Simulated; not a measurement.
**CH4F2O2SW: single points with varied inputs**

Aim: run CH4F2O2SW under a spread of inputs, and see what each costs and gives.

Method: the settings change from run to run; program: unnamed code, Gaussian basis.

## Step 1: The molecule

An earlier PBE0-D4 in a triple-zeta def2 set relaxation fixed the geometry. W takes a core potential in def2 sets; no spin-orbit term is included.

SMILES `C[O][W]([OH])([F])([F])=[S]`, 11 atoms, charge 0, spin multiplicity 1.

Atoms are counted from 1 here; the program's logs count them from 0.

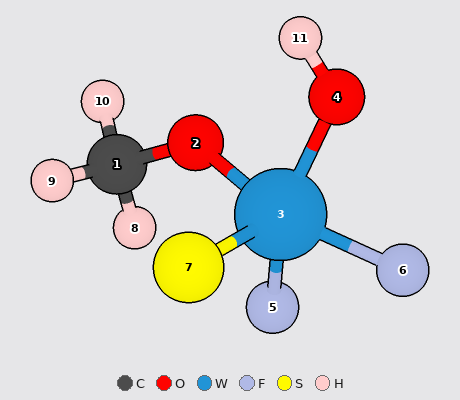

The geometry (carbon dark grey, oxygen red, tungsten blue, fluorine light blue, sulfur yellow, hydrogen pink); atoms are numbered from 1 in the order of the file.

## Step 2: SPW92/def2-SVP

Set apart from the defaults: finite nuclei.

Contents of in.yaml:

```yaml
crystal:
  periodic: [false, false, false]
  atoms:
    - {symbol: C, position_ang: [0.893645, -1.431763, -0.768338]}
    - {symbol: O, position_ang: [-0.050848, -0.725629, -0.007234]}
    - {symbol: W, position_ang: [-0.452044, 1.067294, 0.286115]}
    - {symbol: O, position_ang: [-1.771294, 0.526888, 1.505964]}
    - {symbol: F, position_ang: [0.006146, 1.272652, -1.526268]}
    - {symbol: F, position_ang: [-1.521526, 2.560484, -0.027484]}
    - {symbol: S, position_ang: [1.229246, 1.749546, 1.366858]}
    - {symbol: H, position_ang: [0.979706, -0.980514, -1.760824]}
    - {symbol: H, position_ang: [1.867017, -1.392186, -0.269361]}
    - {symbol: H, position_ang: [0.568735, -2.469178, -0.863251]}
    - {symbol: H, position_ang: [-1.683584, -0.234694, 2.084521]}
basis:
  gaussian: {orbitals: def2-SVP, nuclear_model: gaussian}
hamiltonian: {xc: {name: SPW92}}
```

Started as:

```console
$ dft run in.yaml --threads 4 --pin off --events-out ev --progress --plain --max-ram 11315MiB
```

The program printed:

```text
Functional definition: SPW92
  name "SPW92"
  cite "Dirac, Proc. Camb. Phil. Soc. 26, 376 (1930) doi:10.1017/S0305004100016108"
  cite "Slater, Phys. Rev. 81, 385 (1951) doi:10.1103/PhysRev.81.385"
  cite "Perdew & Wang, Phys. Rev. B 45, 13244 (1992) doi:10.1103/PhysRevB.45.13244"
  exchange = slater_x
  correlation = pw_c
1484 factors; their error is unknown
mean field evaluation 1: about -23157.1175 eV, gradient 9.0e1 eV
mean field evaluation 2: about -22899.2123 eV, gradient 3.3e2 eV
mean field evaluation 4: about -23168.8978 eV, gradient 4.4e1 eV
mean field evaluation 8: about -23172.4019 eV, gradient 2.1e0 eV
mean field evaluation 16: about -23172.3302 eV, gradient 1.4e-2 eV
mean field -23172.33020039 eV, -851.5674280949 hartree, gradient 1.0e-5 eV, S^2 0.000000; 0 other end points of the search recorded, 0 dependent functions left out
reference -23172.33026275 eV, -851.5674303864 hartree; 37, 37 occupied and 103, 103 virtual orbitals, 1484 factors
Total energy: -23172.33026275 eV, -851.5674303864 hartree
```

Run time: 1.1 s. Hardware: 4 threads of Arm Neoverse V1, shared host.

## Step 3: B97M-V/def2-mTZVPP

Set apart from the defaults: multiplicity 3, restricted open-shell orbitals, a point charge of 2.00 e beside it.

Edit in.yaml of step 2 so:

```diff
@@ -15,3 +15,5 @@
 basis:
-  gaussian: {orbitals: def2-SVP, nuclear_model: gaussian}
-hamiltonian: {xc: {name: SPW92}}
+  gaussian: {orbitals: def2-mTZVPP, point_charges: [{charge: 2.00, position_ang: [6.499, 0.135, -0.163]}]}
+magnetization: {spin_polarized: false, initial_magnetization: 2}
+hamiltonian: {xc: {name: B97M-V}}
+output: {forces: true}
```

Launched as before.

The program printed:

```text
Functional definition: B97M-V
  name "B97M-V"
  cite "Mardirossian & Head-Gordon, J. Chem. Phys. 142, 074111 (2015) doi:10.1063/1.4907719"
  cite "Becke, J. Chem. Phys. 107, 8554 (1997) doi:10.1063/1.475007"
  cite "Vydrov & Van Voorhis, J. Chem. Phys. 133, 244103 (2010) doi:10.1063/1.3521275"
  # Of w^i u^j: cxij and so on, Table III.
  parameter cx00 = 1.000
  parameter cx01 = 1.308
  parameter cx02 = 1.901
  parameter cx10 = 0.416
  parameter cx11 = 3.070
  parameter css00 = 1.000
  parameter css02 = -1.855
  parameter css10 = -5.668
  parameter css32 = -20.497
  parameter css42 = -20.364
  parameter cos00 = 1.000
  parameter cos01 = 1.573
  parameter cos03 = -6.298
  parameter cos10 = 2.535
  parameter cos32 = -6.427
  parameter b = 6.0
  parameter c = 0.01
  gx(w, u) = cx00 + cx01*u + cx02*u^2 + (cx10 + cx11*u)*w
  gss(w, u) = css00 + css02*u^2 + css10*w + (css32*w^3 + css42*w^4)*u^2
  gos(w, u) = cos00 + cos01*u + cos03*u^3 + cos10*w + cos32*w^3*u^2
  exchange = spin_sum(e_x_unif_s*gx(b97_w, b97_u_x))
  correlation = spin_sum(e_c_pw_mod_same_spin*gss(b97_w, b97_u_same))
      + integral(e_c_pw_mod_opposite_spin*gos(b97_w_opposite, b97_u_opposite)) + vv10(b, c)
1612 factors; their error is unknown
mean field evaluation 1: about -23276.7440 eV, gradient 9.2e1 eV
mean field evaluation 2: about -23064.6465 eV, gradient 3.0e2 eV
mean field evaluation 4: about -23288.1702 eV, gradient 4.3e1 eV
mean field evaluation 8: about -23291.7118 eV, gradient 1.1e1 eV
mean field evaluation 16: about -23292.0045 eV, gradient 2.5e0 eV
mean field evaluation 32: about -23292.0071 eV, gradient 2.0e-5 eV
mean field evaluation 64: about -23291.8605 eV, gradient 7.0e0 eV
mean field evaluation 96: about -23291.2782 eV, gradient 2.2e0 eV
mean field evaluation 128: about -23292.0004 eV, gradient 3.0e-1 eV
mean field evaluation 160: about -23292.0061 eV, gradient 2.1e-2 eV
mean field -23292.00705343 eV, -855.9654713240 hartree, gradient 2.3e-6 eV, S^2 2.000000; 10 other end points of the search recorded, 0 dependent functions left out
the calculation of the forces begins
reference -23292.00711385 eV, -855.9654735445 hartree; 38, 36 occupied and 160, 162 virtual orbitals, 1612 factors
Total energy: -23292.00711385 eV, -855.9654735445 hartree
Atom 0 at     0.893645    -1.431763    -0.768338 Å, force    -0.284066    -0.027722    -0.291909 eV/Å
Atom 1 at    -0.050848    -0.725629    -0.007234 Å, force     1.021279    -2.524222    -0.029424 eV/Å
Atom 2 at    -0.452044     1.067294     0.286115 Å, force    -4.056444     0.167685    -2.051339 eV/Å
Atom 3 at    -1.771294     0.526888     1.505964 Å, force    -0.417527     0.098693     0.840806 eV/Å
Atom 4 at     0.006146     1.272652    -1.526268 Å, force     0.062604    -0.166146    -0.971342 eV/Å
Atom 5 at    -1.521526     2.560484    -0.027484 Å, force    -0.392850     1.142501    -0.324101 eV/Å
Atom 6 at     1.229246     1.749546     1.366858 Å, force     4.107186     1.492039     2.906627 eV/Å
Atom 7 at     0.979706    -0.980514    -1.760824 Å, force     0.018857    -0.019221     0.078595 eV/Å
Atom 8 at     1.867017    -1.392186    -0.269361 Å, force    -0.010802    -0.033029    -0.014297 eV/Å
Atom 9 at     0.568735    -2.469178    -0.863251 Å, force     0.136225     0.154563     0.020480 eV/Å
Atom 10 at    -1.683584    -0.234694     2.084521 Å, force    -0.129144    -0.361354    -0.159895 eV/Å
Dipole moment:    -0.073781    -0.720123     0.265788 e Å
```

Run time: 2.6 min. Hardware: 4 threads of Arm Neoverse V1, shared host; peak memory 1.1 GiB.

Largest force 5.248 eV/Å, dipole 3.70 D.

## Step 4: B97/def2-mTZVPP

This run has charge -1, multiplicity 2, atoms shaken by 0.03 Å, the search for lower states set to light.

Contents of in.yaml:

```yaml
crystal:
  periodic: [false, false, false]
  atoms:
    - {symbol: C, position_ang: [0.894125, -1.382476, -0.776549]}
    - {symbol: O, position_ang: [-0.055467, -0.720542, 0.013023]}
    - {symbol: W, position_ang: [-0.446224, 1.057926, 0.337234]}
    - {symbol: O, position_ang: [-1.763824, 0.522551, 1.582211]}
    - {symbol: F, position_ang: [-0.012650, 1.293777, -1.525160]}
    - {symbol: F, position_ang: [-1.522867, 2.472997, -0.071614]}
    - {symbol: S, position_ang: [1.244762, 1.740617, 1.373666]}
    - {symbol: H, position_ang: [0.968313, -0.981226, -1.760240]}
    - {symbol: H, position_ang: [1.866138, -1.406810, -0.312397]}
    - {symbol: H, position_ang: [0.557490, -2.468074, -0.896271]}
    - {symbol: H, position_ang: [-1.693798, -0.237996, 2.108524]}
basis:
  gaussian: {orbitals: def2-mTZVPP}
total_charge: -1
magnetization: {spin_polarized: true, initial_magnetization: 1}
hamiltonian: {xc: {name: B97}}
scf: {lower_state_search: light}
output: {forces: true}
```

Launched as before.

The program printed:

```text
Functional definition: B97
  name "B97"
  cite "Becke, J. Chem. Phys. 107, 8554 (1997) doi:10.1063/1.475007"
  parameter cx = 0.1943
  parameter cx0 = 0.8094
  parameter cx1 = 0.5073
  parameter cx2 = 0.7481
  parameter css0 = 0.1737
  parameter css1 = 2.3487
  parameter css2 = -2.4868
  parameter cos0 = 0.9454
  parameter cos1 = 0.7471
  parameter cos2 = -4.5961
  exchange = spin_sum(e_x_unif_s*poly(b97_u_x, cx0, cx1, cx2)) + cx*exact_x
  correlation = spin_sum(e_c_pw_same_spin*poly(b97_u_same, css0, css1, css2))
      + integral(e_c_pw_opposite_spin*poly(b97_u_opposite, cos0, cos1, cos2))
1653 factors; their error is unknown
mean field evaluation 1: about -23288.2948 eV, gradient 4.9e1 eV
mean field evaluation 2: about -23235.0890 eV, gradient 1.3e2 eV
mean field evaluation 4: about -23296.4197 eV, gradient 1.2e1 eV
mean field evaluation 8: about -23297.1185 eV, gradient 1.8e-1 eV
mean field evaluation 16: about -23297.1936 eV, gradient 9.4e-3 eV
mean field evaluation 32: about -23296.6523 eV, gradient 4.2e0 eV
mean field -23297.19358682 eV, -856.1560729107 hartree, gradient 2.4e-5 eV, S^2 0.753693; 4 other end points of the search recorded, 0 dependent functions left out
the calculation of the forces begins
reference -23297.19361538 eV, -856.1560739601 hartree; 38, 37 occupied and 160, 161 virtual orbitals, 1653 factors
Total energy: -23297.19361538 eV, -856.1560739601 hartree
Atom 0 at     0.894125    -1.382476    -0.776549 Å, force    -1.330890    -1.736740     0.353160 eV/Å
Atom 1 at    -0.055467    -0.720542     0.013023 Å, force     0.361250    -3.518938    -0.351269 eV/Å
Atom 2 at    -0.446224     1.057926     0.337234 Å, force     1.710026    -0.135238    -0.659316 eV/Å
Atom 3 at    -1.763824     0.522551     1.582211 Å, force    -1.992659     1.307256     0.517555 eV/Å
Atom 4 at    -0.012650     1.293777    -1.525160 Å, force     0.165960    -0.125802    -1.394137 eV/Å
Atom 5 at    -1.522867     2.472997    -0.071614 Å, force    -2.803823     3.112257    -0.766230 eV/Å
Atom 6 at     1.244762     1.740617     1.373666 Å, force     2.438324     1.161589     1.888449 eV/Å
Atom 7 at     0.968313    -0.981226    -1.760240 Å, force     0.135021     0.660375    -0.978019 eV/Å
Atom 8 at     1.866138    -1.406810    -0.312397 Å, force     0.652652     0.204630     0.396595 eV/Å
Atom 9 at     0.557490    -2.468074    -0.896271 Å, force     0.357454     0.962241     0.124993 eV/Å
Atom 10 at    -1.693798    -0.237996     2.108524 Å, force     0.306686    -1.891629     0.868218 eV/Å
Dipole moment:    -0.077983    -0.690489    -0.008101 e Å
```

Wall time 24 s (4 threads of Arm Neoverse V1, shared host); peak memory 1.1 GiB.

Largest force 4.258 eV/Å, ⟨S²⟩ 0.754.

## Step 5: RPBE/x2c-TZVPPall

Options: D4 dispersion, the search for lower states set to off.

Contents of in.yaml:

```yaml
crystal:
  periodic: [false, false, false]
  atoms:
    - {symbol: C, position_ang: [0.893645, -1.431763, -0.768338]}
    - {symbol: O, position_ang: [-0.050848, -0.725629, -0.007234]}
    - {symbol: W, position_ang: [-0.452044, 1.067294, 0.286115]}
    - {symbol: O, position_ang: [-1.771294, 0.526888, 1.505964]}
    - {symbol: F, position_ang: [0.006146, 1.272652, -1.526268]}
    - {symbol: F, position_ang: [-1.521526, 2.560484, -0.027484]}
    - {symbol: S, position_ang: [1.229246, 1.749546, 1.366858]}
    - {symbol: H, position_ang: [0.979706, -0.980514, -1.760824]}
    - {symbol: H, position_ang: [1.867017, -1.392186, -0.269361]}
    - {symbol: H, position_ang: [0.568735, -2.469178, -0.863251]}
    - {symbol: H, position_ang: [-1.683584, -0.234694, 2.084521]}
basis:
  gaussian: {orbitals: x2c-TZVPPall}
hamiltonian: {xc: {name: RPBE}, dispersion: d4}
scf: {lower_state_search: off}
output: {forces: true}
```

Same command.

The program printed:

```text
Functional definition: RPBE
  name "RPBE"
  cite "Hammer, Hansen & Nørskov, Phys. Rev. B 59, 7413 (1999) doi:10.1103/PhysRevB.59.7413"
  cite "Perdew, Burke & Ernzerhof, Phys. Rev. Lett. 77, 3865 (1996) doi:10.1103/PhysRevLett.77.3865"
  parameter kappa = 0.804
  parameter beta = 0.06672455060314922
  exchange = rpbe_x(kappa = kappa, mu = beta*pi^2/3)
  correlation = pbe_c(beta = beta)
these checks for a lower state are left out or cut short: stability, starts, cluster_reference, orbital_swaps, neighbouring_geometries, increment
2113 factors; their error is unknown
mean field evaluation 1: about -460855.4543 eV, gradient 1.1e2 eV
mean field evaluation 2: about -460542.7859 eV, gradient 4.1e2 eV
mean field evaluation 4: about -460870.0773 eV, gradient 5.3e1 eV
mean field evaluation 8: about -460874.4688 eV, gradient 3.2e0 eV
mean field evaluation 16: about -460874.4598 eV, gradient 5.4e-2 eV
mean field -460874.45984121 eV, -16936.8240072358 hartree, gradient 3.5e-6 eV, S^2 0.000000; 0 other end points of the search recorded, 0 dependent functions left out
the calculation of the forces begins
reference -460874.45991171 eV, -16936.8240098266 hartree; 67, 67 occupied and 283, 283 virtual orbitals, 2113 factors
Total energy: -460875.41771452 eV, -16936.8592084305 hartree
Relativity: scalar
Atom 0 at     0.893645    -1.431763    -0.768338 Å, force     0.227582    -0.173506    -0.172539 eV/Å
Atom 1 at    -0.050848    -0.725629    -0.007234 Å, force    -0.285261    -0.324657     0.257164 eV/Å
Atom 2 at    -0.452044     1.067294     0.286115 Å, force     0.021994    -0.000905     0.058336 eV/Å
Atom 3 at    -1.771294     0.526888     1.505964 Å, force    -0.530824     0.145301     0.170287 eV/Å
Atom 4 at     0.006146     1.272652    -1.526268 Å, force     0.162352     0.082504    -0.633718 eV/Å
Atom 5 at    -1.521526     2.560484    -0.027484 Å, force    -0.417456     0.568981    -0.101166 eV/Å
Atom 6 at     1.229246     1.749546     1.366858 Å, force     0.549872     0.195482     0.337990 eV/Å
Atom 7 at     0.979706    -0.980514    -1.760824 Å, force     0.038691     0.085441    -0.229109 eV/Å
Atom 8 at     1.867017    -1.392186    -0.269361 Å, force     0.238243     0.012406     0.101501 eV/Å
Atom 9 at     0.568735    -2.469178    -0.863251 Å, force    -0.063627    -0.258869    -0.038102 eV/Å
Atom 10 at    -1.683584    -0.234694     2.084521 Å, force     0.058435    -0.332179     0.249354 eV/Å
Dipole moment:     0.145546    -0.778142     0.147904 e Å
Checks for a lower state left out: stability, starts, cluster_reference, orbital_swaps, neighbouring_geometries, increment
```

Run time: 7 s. Hardware: 4 threads of Arm Neoverse V1, shared host; peak memory 0.85 GiB.

Largest force 0.713 eV/Å, dipole 3.87 D.

## Step 6: SPW92/def2-TZVP

Options: atoms shaken by 0.15 Å.

Contents of in.yaml:

```yaml
crystal:
  periodic: [false, false, false]
  atoms:
    - {symbol: C, position_ang: [0.865570, -1.740533, -0.496859]}
    - {symbol: O, position_ang: [-0.348152, -0.721879, 0.010223]}
    - {symbol: W, position_ang: [-0.142676, 1.127970, 0.155763]}
    - {symbol: O, position_ang: [-1.598806, 0.518673, 1.184618]}
    - {symbol: F, position_ang: [-0.070443, 1.321823, -1.640918]}
    - {symbol: F, position_ang: [-1.482490, 2.813906, -0.001669]}
    - {symbol: S, position_ang: [1.026403, 1.855430, 1.201545]}
    - {symbol: H, position_ang: [1.030561, -0.719956, -1.828116]}
    - {symbol: H, position_ang: [1.545305, -1.270933, -0.519818]}
    - {symbol: H, position_ang: [0.383694, -2.389643, -1.017026]}
    - {symbol: H, position_ang: [-1.681169, -0.380314, 1.724750]}
basis:
  gaussian: {orbitals: def2-TZVP}
hamiltonian: {xc: {name: SPW92}}
output: {forces: true}
```

Launched as before.

The program printed:

```text
Functional definition: SPW92
  name "SPW92"
  cite "Dirac, Proc. Camb. Phil. Soc. 26, 376 (1930) doi:10.1017/S0305004100016108"
  cite "Slater, Phys. Rev. 81, 385 (1951) doi:10.1103/PhysRev.81.385"
  cite "Perdew & Wang, Phys. Rev. B 45, 13244 (1992) doi:10.1103/PhysRevB.45.13244"
  exchange = slater_x
  correlation = pw_c
1555 factors; their error is unknown
mean field evaluation 1: about -23153.5760 eV, gradient 1.1e2 eV
mean field evaluation 2: about -22842.4612 eV, gradient 3.6e2 eV
mean field evaluation 4: about -23169.9333 eV, gradient 5.6e1 eV
mean field evaluation 8: about -23176.1464 eV, gradient 2.9e0 eV
mean field evaluation 16: about -23176.1425 eV, gradient 6.2e-2 eV
mean field -23176.14252433 eV, -851.7075284154 hartree, gradient 4.3e-5 eV, S^2 0.000000; 0 other end points of the search recorded, 0 dependent functions left out
the calculation of the forces begins
reference -23176.14256575 eV, -851.7075299375 hartree; 37, 37 occupied and 219, 219 virtual orbitals, 1555 factors
Total energy: -23176.14256575 eV, -851.7075299375 hartree
Atom 0 at     0.865570    -1.740533    -0.496859 Å, force   -17.048735    -0.696505     0.472046 eV/Å
Atom 1 at    -0.348152    -0.721879     0.010223 Å, force     4.815399    -4.702187    -0.928140 eV/Å
Atom 2 at    -0.142676     1.127970     0.155763 Å, force   -27.096583    -9.569206   -16.051351 eV/Å
Atom 3 at    -1.598806     0.518673     1.184618 Å, force    -1.435285    -0.493730     2.900067 eV/Å
Atom 4 at    -0.070443     1.321823    -1.640918 Å, force     1.399558     0.413142    -2.323869 eV/Å
Atom 5 at    -1.482490     2.813906    -0.001669 Å, force     2.396971    -2.506560     0.409986 eV/Å
Atom 6 at     1.026403     1.855430     1.201545 Å, force    21.331997    11.836414    17.751521 eV/Å
Atom 7 at     1.030561    -0.719956    -1.828116 Å, force    -0.460974    -2.040458     1.468988 eV/Å
Atom 8 at     1.545305    -1.270933    -0.519818 Å, force    18.185181    10.190252     1.028204 eV/Å
Atom 9 at     0.383694    -2.389643    -1.017026 Å, force    -2.643287    -5.020758    -3.024537 eV/Å
Atom 10 at    -1.681169    -0.380314     1.724750 Å, force     0.555760     2.589595    -1.702916 eV/Å
Dipole moment:     0.785722    -0.849931     0.219411 e Å
```

Wall time 2.7 s (4 threads of Arm Neoverse V1, shared host).

Largest force 32.916 eV/Å, dipole 5.66 D.

## Step 7: RPA/def2-TZVP

Contents of in.yaml:

```yaml
crystal:
  periodic: [false, false, false]
  atoms:
    - {symbol: C, position_ang: [0.893645, -1.431763, -0.768338]}
    - {symbol: O, position_ang: [-0.050848, -0.725629, -0.007234]}
    - {symbol: W, position_ang: [-0.452044, 1.067294, 0.286115]}
    - {symbol: O, position_ang: [-1.771294, 0.526888, 1.505964]}
    - {symbol: F, position_ang: [0.006146, 1.272652, -1.526268]}
    - {symbol: F, position_ang: [-1.521526, 2.560484, -0.027484]}
    - {symbol: S, position_ang: [1.229246, 1.749546, 1.366858]}
    - {symbol: H, position_ang: [0.979706, -0.980514, -1.760824]}
    - {symbol: H, position_ang: [1.867017, -1.392186, -0.269361]}
    - {symbol: H, position_ang: [0.568735, -2.469178, -0.863251]}
    - {symbol: H, position_ang: [-1.683584, -0.234694, 2.084521]}
basis:
  gaussian: {orbitals: def2-TZVP}
hamiltonian: {xc: {name: HF}}
correlation: {method: rpa}
```

Same command.

The program printed:

```text
Functional definition: HF
  name "HF"
  cite "Fock, Z. Phys. 61, 126 (1930) doi:10.1007/BF01340294"
  parent pbe
  exchange = exact_x
  correlation = 0
1807 factors; integrals over basis functions are off by at most 1.5e-3 eV
mean field evaluation 1: about -23202.7645 eV, gradient 7.5e1 eV
mean field evaluation 2: about -23203.1952 eV, gradient 7.6e1 eV
mean field evaluation 4: about -23213.1132 eV, gradient 1.2e1 eV
mean field evaluation 8: about -23213.4610 eV, gradient 1.2e0 eV
mean field evaluation 16: about -23213.4655 eV, gradient 2.8e-6 eV
mean field -23213.46546605 eV, -853.0791212253 hartree, gradient 2.8e-6 eV, S^2 0.000000; 0 other end points of the search recorded, 0 dependent functions left out
10 core orbitals not correlated: weight in the atoms' cores, before any rotation towards them, 1.000 or more for the frozen orbitals, at most 0.000 for the correlated occupied ones
reference -23213.46546605 eV, -853.0791212253 hartree; 27, 27 occupied and 219, 219 virtual orbitals, 1807 factors
Total energy: -23265.63335898 eV, -854.9962559298 hartree
```

Run time: 9 s. Hardware: 4 threads of Arm Neoverse V1, shared host; peak memory 0.77 GiB.

## Step 8: SVWN5/def2-SVP

Options: a grid of angular degree 23.

Edit in.yaml of step 7 so:

```diff
@@ -15,4 +15,4 @@
 basis:
-  gaussian: {orbitals: def2-TZVP}
-hamiltonian: {xc: {name: HF}}
-correlation: {method: rpa}
+  gaussian: {orbitals: def2-SVP, final_grid: {core_spheres: 8, valence_spheres: 7, degree: 23}}
+hamiltonian: {xc: {name: SVWN5}}
+output: {forces: true}
```

Launched as before.

The program printed:

```text
Functional definition: SVWN5
  name "SVWN5"
  cite "Dirac, Proc. Camb. Phil. Soc. 26, 376 (1930) doi:10.1017/S0305004100016108"
  cite "Slater, Phys. Rev. 81, 385 (1951) doi:10.1103/PhysRev.81.385"
  cite "Vosko, Wilk & Nusair, Can. J. Phys. 58, 1200 (1980) doi:10.1139/p80-159"
  exchange = slater_x
  correlation = vwn5_c
1484 factors; their error is unknown
mean field evaluation 1: about -23157.7143 eV, gradient 9.0e1 eV
mean field evaluation 2: about -22899.6630 eV, gradient 3.3e2 eV
mean field evaluation 4: about -23169.5182 eV, gradient 4.4e1 eV
mean field evaluation 8: about -23173.0182 eV, gradient 2.1e0 eV
mean field evaluation 16: about -23172.9462 eV, gradient 1.4e-2 eV
mean field -23172.94625002 eV, -851.5900675010 hartree, gradient 1.7e-5 eV, S^2 0.000000; 0 other end points of the search recorded, 0 dependent functions left out
the calculation of the forces begins
reference -23172.94631733 eV, -851.5900699746 hartree; 37, 37 occupied and 103, 103 virtual orbitals, 1484 factors
Total energy: -23172.94631733 eV, -851.5900699746 hartree
Atom 0 at     0.893645    -1.431763    -0.768338 Å, force    -0.803199     0.427609     0.683478 eV/Å
Atom 1 at    -0.050848    -0.725629    -0.007234 Å, force     0.438404    -0.259713    -0.315788 eV/Å
Atom 2 at    -0.452044     1.067294     0.286115 Å, force    -0.703514     0.066524    -0.139059 eV/Å
Atom 3 at    -1.771294     0.526888     1.505964 Å, force     0.071109     0.598357    -0.499431 eV/Å
Atom 4 at     0.006146     1.272652    -1.526268 Å, force     0.084505    -0.114303    -0.038812 eV/Å
Atom 5 at    -1.521526     2.560484    -0.027484 Å, force     0.000771     0.106928    -0.047990 eV/Å
Atom 6 at     1.229246     1.749546     1.366858 Å, force     0.423089     0.110220     0.244280 eV/Å
Atom 7 at     0.979706    -0.980514    -1.760824 Å, force     0.038081     0.344444    -0.621101 eV/Å
Atom 8 at     1.867017    -1.392186    -0.269361 Å, force     0.600961     0.031274     0.275227 eV/Å
Atom 9 at     0.568735    -2.469178    -0.863251 Å, force    -0.139870    -0.638926    -0.106705 eV/Å
Atom 10 at    -1.683584    -0.234694     2.084521 Å, force    -0.010336    -0.672414     0.565901 eV/Å
Dipole moment:     0.156936    -0.843699     0.137733 e Å
```

Wall time 1 s (4 threads of Arm Neoverse V1, shared host).

Largest force 1.138 eV/Å, dipole 4.17 D.

[end of part 1 of 2]
